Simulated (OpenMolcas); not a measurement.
**Run report: AlBH$_{4}$S, energy and gradient calculation (part 1 of 2)**

The run: energy and gradient calculation of AlBH$_{4}$S, SMILES B[S][AlH2]. Method and program: TPSSh/def2-SVPD, RKS (OpenMolcas 26.06).

The geometry comes from this level: GFN2-xTB.

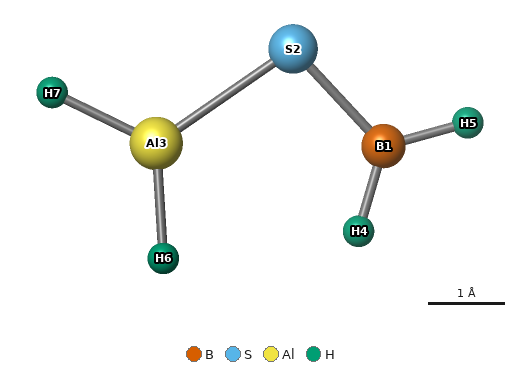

Fig. 1: The structure (ball-and-stick view, seen at a tilt; atoms are numbered from 1 in the order of the input). Sticks mark near contacts.

## Input
```
&GATEWAY
  BASLIB = $CurrDir
  COORD
  7
  angstrom
  B       -1.409950       0.529410      -0.335440
  S       -0.115060       1.192230       0.667580
  Al       1.375690      -0.419000       0.387730
  H       -1.262610      -0.491730      -0.905250
  H       -2.402810       1.136790      -0.411820
  H        1.160580      -1.537680      -0.646510
  H        2.654170      -0.410020       1.243720
  BASIS = def2-SVPD
  GROUP = NoSym

&SEWARD
  GRIDINPUT
  Grid=UltraFine
  End of Grid

&SCF
  KSDFT = HYB_MGGA_XC_TPSSH
  THRESHOLDS = 1e-10 1e-07 1e-07 1e-05
  PRORBITALS = 1 2

&ALASKA
```

Hardware: 1 thread of AMD EPYC 7571, 16 GiB of memory available, shared host.

Command:
```bash
export MOLCAS_MEM=1860
pymolcas run.inp > run.log
```

## The program's output
```
--- Start Module: gateway ---

                                              &GATEWAY

                       available to each process: 1.9 GB of memory, 1 thread

 Basis Set     1 Label: B.DEF2-SVPD
 Basis set is read from library:.
 basistype.tbl is not found

 Basis Set     2 Label: S.DEF2-SVPD
 Basis set is read from library:.
 basistype.tbl is not found

 Basis Set     3 Label: AL.DEF2-SVPD
 Basis set is read from library:.
 basistype.tbl is not found

 Basis Set     4 Label: H.DEF2-SVPD
 Basis set is read from library:.
 basistype.tbl is not found

++    Symmetry information:
      ---------------------

                    Character Table for C1

                             E
                    a        1  x, y, xy, Rz, z, xz, Ry, yz, Rx, I
--

++    Basis set information:
      ----------------------

      Basis set label: B.DEF2-SVPD.........

      Electronic valence basis set:
      ------------------
      Associated Effective Charge   5.000000 au
      Associated Actual Charge      5.000000 au
      Nuclear Model: Point charge

      Shell  nPrim  nBasis  Cartesian Spherical Contaminant
         s       8       4        X
         p       4       2        X
         d       2       2                 X

      Basis set label: S.DEF2-SVPD.........

      Electronic valence basis set:
      ------------------
      Associated Effective Charge  16.000000 au
      Associated Actual Charge     16.000000 au
      Nuclear Model: Point charge

      Shell  nPrim  nBasis  Cartesian Spherical Contaminant
         s      11       5        X
         p       8       4        X
         d       2       2                 X

      Basis set label: AL.DEF2-SVPD.........

      Electronic valence basis set:
      ------------------
      Associated Effective Charge  13.000000 au
      Associated Actual Charge     13.000000 au
      Nuclear Model: Point charge

      Shell  nPrim  nBasis  Cartesian Spherical Contaminant
         s      11       5        X
         p       7       3        X
         d       2       2                 X

      Basis set label: H.DEF2-SVPD.........

      Electronic valence basis set:
      ------------------
      Associated Effective Charge   1.000000 au
      Associated Actual Charge      1.000000 au
      Nuclear Model: Point charge

      Shell  nPrim  nBasis  Cartesian Spherical Contaminant
         s       4       2        X
         p       2       2        X
--

++    Molecular structure info:
      -------------------------

                    ************************************************
                    **** Cartesian Coordinates / bohr, angstrom ****
                    ************************************************

     Center  Label                x              y              z                     x              y              z
        1      B1              -2.664419       1.000440      -0.633890             -1.409950       0.529410      -0.335440
        2      S2              -0.217432       2.252988       1.261543             -0.115060       1.192230       0.667580
        3      AL3              2.599677      -0.791795       0.732704              1.375690      -0.419000       0.387730
        4      H4              -2.385987      -0.929235      -1.710675             -1.262610      -0.491730      -0.905250
        5      H5              -4.540653       2.148222      -0.778227             -2.402810       1.136790      -0.411820
        6      H6               2.193178      -2.905794      -1.221727              1.160580      -1.537680      -0.646510
        7      H7               5.015654      -0.774826       2.350290              2.654170      -0.410020       1.243720

                    ***************************************
                    *    InterNuclear Distances / bohr    *
                    ***************************************

               1 B1            2 S2            3 AL3           4 H4            5 H5            6 H6
    1 B1       0.000000
    2 S2       3.339055        0.000000
    3 AL3      5.726290        4.181684        0.000000
    4 H4       2.227248        4.864489        5.553903        0.000000
    5 H5       2.204198        4.781410        7.868350        3.870760        0.000000
    6 H6       6.261028        6.212142        2.907582        5.011448        8.431148        0.000000
    7 H7       8.428548        6.143144        2.907545        8.443907       10.471620        5.026600

               7 H7
    7 H7       0.000000

                    *******************************************
                    *    InterNuclear Distances / angstrom    *
                    *******************************************

               1 B1            2 S2            3 AL3           4 H4            5 H5            6 H6
    1 B1       0.000000
    2 S2       1.766952        0.000000
    3 AL3      3.030222        2.212852        0.000000
    4 H4       1.178609        2.574177        2.938999        0.000000
    5 H5       1.166411        2.530213        4.163751        2.048318        0.000000
    6 H6       3.313193        3.287324        1.538626        2.651944        4.461571        0.000000
    7 H7       4.460196        3.250812        1.538607        4.468323        5.541343        2.659962

               7 H7
    7 H7       0.000000

                    **************************************
                    *    Valence Bond Angles / degree    *
                    **************************************
                          Atom centers                 Phi
                      4 H4       1 B1       5 H5       121.73
                      6 H6       3 AL3      7 H7       119.63
--

            Nuclear Potential Energy            116.69589653 au

--- Stop Module: gateway /rc=_RC_ALL_IS_WELL_ ---

--- Start Module: seward ---

                                              &SEWARD

                       available to each process: 1.9 GB of memory, 1 thread

               SEWARD will generate:
                  Multipole Moment integrals up to order  2
                  Kinetic Energy integrals
                  Nuclear Attraction integrals (point charge)
                  One-Electron Hamiltonian integrals
                  Velocity integrals
                  Orbital angular momentum around (  0.4614   0.8001   0.6994 )
                  Velocity quadrupole around (  0.4614   0.8001   0.6994 )
                  Two-Electron Repulsion integrals

                   Integrals are discarded if absolute value <: 1.00E-14
                   Integral cutoff threshold is set to       <: 1.00E-16

            Nuclear Potential Energy            116.69589653 au

      Basis set specifications :
      Symmetry species         a
      Basis functions          103

--- Stop Module: seward /rc=_RC_ALL_IS_WELL_ ---
--- Module seward spent 6 seconds ---

--- Start Module: scf ---

                                                &SCF

                       available to each process: 1.9 GB of memory, 1 thread

 ###############################################################################
 ###     Minimized-density-differences option turned off!                    ###
 ###############################################################################
++    Input section:
      --------------

      Header of the integral files:

      Cartesian coordinates in angstrom:
      -----------------------------------------------------
      No.  Label        X            Y            Z
      -----------------------------------------------------
       1   B1        -1.40995000   0.52941000  -0.33544000
       2   S2        -0.11506000   1.19223000   0.66758000
       3   AL3        1.37569000  -0.41900000   0.38773000
       4   H4        -1.26261000  -0.49173000  -0.90525000
       5   H5        -2.40281000   1.13679000  -0.41182000
       6   H6         1.16058000  -1.53768000  -0.64651000
       7   H7         2.65417000  -0.41002000   1.24372000
      -----------------------------------------------------
      Nuclear repulsion energy =  116.69589653
--

++    Orbital specifications:
      -----------------------

      Symmetry species               1
                                     a
      Frozen orbitals                0
      Occupied orbitals             19
      Secondary orbitals            84
      Deleted orbitals               0
      Total number of orbitals     103
      Number of basis functions    103
--

      Molecular charge                           0.000

      Numerical integration parameters
      --------------------------------
      Radial quadrature type:                         MHL
      Size of radial grid:                            99
      Lebedev angular grid:                           41
      Angular grid pruned with the crowding factor:  1.00E+10
                                 and fading factor:  1.00E+01
      Screening threshold for integral computation:   1.00E-11
      Radial quadrature accuracy:                     1.00E-25
      Maximum batch size:                             128
      AO values are stored on disk
      The same grid will be used for all iterations.

      DFT functional specifications
      -----------------------------
      Using Libxc version: 6.2.2
      Please cite the following reference:
      S. Lehtola, C. Steigemann, M. J.T. Oliveira, and M. A.L. Marques.,  SoftwareX 7, 1–5 (2018) doi:10.1016/j.softx.2017.11.002

      * TPSSh

++    Optimization specifications:
      ----------------------------

      SCF Algorithm: Conventional
      D(i)-D(i-1) density differences are used
      Number of density matrices in core                 5
      Maximum number of NDDO SCF iterations            400
      Maximum number of HF SCF iterations              400
      Threshold for SCF energy change             1.00E-10
      Threshold for density matrix                1.00E-07
      Threshold for Fock matrix                   1.00E-07
      Threshold for linear dependence             1.00E-09
      Threshold at which DIIS is turned on        1.50E-01
      Maximum depth in the DIIS procedure                5
      Maximum depth in the BFGS Hessian update          30
      Threshold at which QNR/C2DIIS is turned on  7.50E-02
      Threshold for Norm(delta) (QNR/C2DIIS)      1.00E-05
      All orbitals punched on: SCFORB
--

      Input vectors read from INPORB
      Orbital file label: *Guess orbitals

++ Convergence information
                                   [...]      iterations: Energy and convergence statistics

Iter     Tot. [...]      One-elec.       Two-elec.     Energy      Max Dij or  Max Fij      DNorm      TNorm      AccCon     Time
         Energy          Energy          Energy        Change      Delta Norm                                                in Sec.
   1  -667.465954111 -1193.544739625   409.382888986   0.00E+00    2.62E-01*   9.36E-02*    8.34E+00   1.71E+02   None         6.
   2  -667.607637268 -1203.860672523   419.557138728  -1.42E-01*   1.35E-01*   4.00E-02*    3.52E+00   1.73E+02   EDIIS        4.
   3  -667.704783508 -1197.564942092   413.164262056  -9.71E-02*   6.47E-02*   1.55E-02*    1.40E+00   1.72E+02   c2DIIS       5.
   4  -667.733766512 -1198.919313937   414.489650897  -2.90E-02*   8.98E-02*   1.09E-02*    3.85E-01   1.72E+02   QNRc2DIIS    5.
   5  -667.730566457 -1199.816596168   415.390133183   3.20E-03*   5.26E-02*   1.60E-02*    3.66E-01   1.72E+02   QNRc2DIIS    4.
   6  -667.736042997 -1199.325781062   414.893841538  -5.48E-03*   3.07E-03*   6.70E-04*    2.13E-01   1.72E+02   QNRc2DIIS    5.
   7  -667.736056789 -1199.309553865   414.877600549  -1.38E-05*   8.37E-04*   2.39E-04*    1.75E-02   1.72E+02   QNRc2DIIS    5.
   8  -667.736057761 -1199.302949449   414.870995161  -9.72E-07*   9.12E-04*   8.78E-05*    3.86E-03   1.72E+02   QNRc2DIIS    4.
   9  -667.736057674 -1199.304228995   414.872274794   8.72E-08*   5.29E-04*   1.14E-04*    3.38E-03   1.72E+02   QNRc2DIIS    5.
  10  -667.736057875 -1199.303604665   414.871650262  -2.02E-07*   2.17E-05*   4.75E-06*    1.98E-03   1.72E+02   QNRc2DIIS    5.
  11  -667.736057876 -1199.303995312   414.872040908  -6.89E-10*   4.48E-06    7.59E-07*    1.14E-04   1.72E+02   QNRc2DIIS    5.
  12  -667.736057876 -1199.303937275   414.871982872  -2.89E-11    9.20E-07    1.49E-07*    2.13E-05   1.72E+02   QNRc2DIIS    5.
  13  -667.736057876 -1199.303940392   414.871985988  -3.41E-13    1.40E-07    2.13E-08     4.76E-06   1.72E+02   QNRc2DIIS    5.

       Convergence after  13 Iterations
--

 *****************************************************************************************************************************
 *                                             SCF/KS-DFT Program, Final results                                             *
 *                                                       Final Results                                                       *
 *****************************************************************************************************************************

::    Total KS-DFT energy                            -667.7360578757
      One-electron energy                           -1199.3039403915
      Two-electron energy                             414.8719859881
      Nuclear repulsion energy                        116.6958965277
      Kinetic energy (interpolated)                   665.4546310993
      Virial theorem                                    1.0034283731
      Total spin, S(S+1)                                0.0000000000
      Total spin, S                                     0.0000000000
      Max non-diagonal density matrix element           0.0000000730
      Max non-diagonal Fock matrix element              0.0000000034

      All orbitals with orbital energies smaller than  E(LUMO)+0.5 are printed

++    Molecular orbitals:
      -------------------

      Title: RKS-DFT orbitals

      Molecular orbitals for symmetry species 1: a
```

Timing: the OpenMolcas run behind this (7 atoms in its input) needed 89 s (wall time) on one thread of AMD EPYC 7571. The machine was shared with other jobs, which can slow a run.
